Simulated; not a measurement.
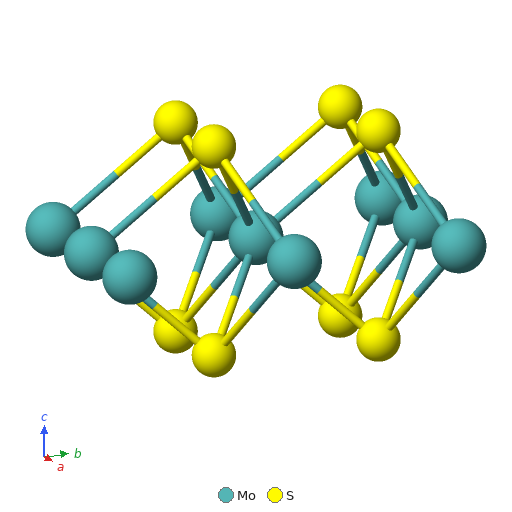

System: MoS₂, space group P-6m2 (No. 187). The picture shows the slab (repeated in the plane, vacuum cut away).

Input of the run:
```
crystal:
  lattice:
    - [3.1841260822, 0.0, 0.0]
    - [-1.5920630411, 2.757534076, 0.0]
    - [0.0, 0.0, 17.33459995]
  atoms:
    - { symbol: Mo, position: [0.0, 0.0, 0.0] }
    - { symbol: S, position: [0.3333333333, 0.6666666667, 0.91050702] }
    - { symbol: S, position: [0.3333333333, 0.6666666667, 0.08949298] }
hamiltonian:
  xc: pbesol
  pseudopotentials: { kind: paw }
kpoints:
  mp_grid: { grid: [8, 8, 2] }
scf:
  occupations: { method: fixed }
output:
  eigenvalues: true
dielectric:
  method: response
```

Launched with:
```bash
dft run input.yaml --threads 2 --pin off --max-ram 5632MiB --backend cpu --events-out ev --progress --plain --runs-dir out
```

Calculation: Born effective charges by linear response at the zone centre, in units of the proton charge, Cartesian axes of the given cell; plane-wave DFT, no spin polarisation. Level: PBEsol.

k mesh 8×8×2; occupations fixed; potentials built-in PAW; wave cutoff 420 eV; density cutoff 1680 eV; program settings xc grid level 2, xc grid task field_response.

What does the calculation give for the mean Born effective charge of each atom? The cases: Mo; S 1; S 2.

The largest in size is that of Mo, −0.75 e, and the charges add up to 0.00 e. Mo is the most anisotropic: its diagonal components run from −1.07 to −0.11 e.

```csv
atom,mean Born effective charge (e),Born charge xx (e),Born charge zz (e)
Mo,-0.75,-1.071,-0.114
S 1,0.38,0.536,0.057
S 2,0.38,0.536,0.057
```

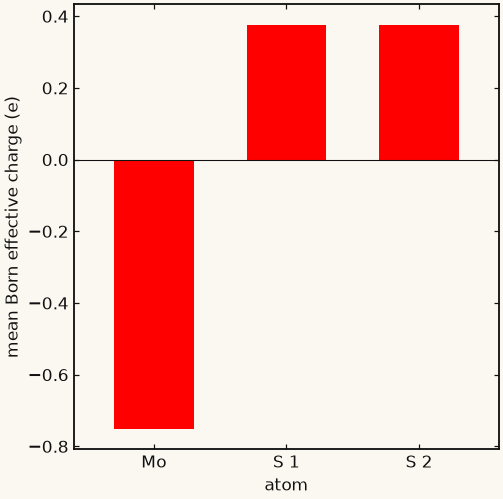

Time and hardware: the run behind this (3 atoms in its input) took 45 s (wall time) on 2 threads of Arm Neoverse V2, with a peak memory of 0.8 GiB. The host was shared, so the time is rough. The program was a development build.
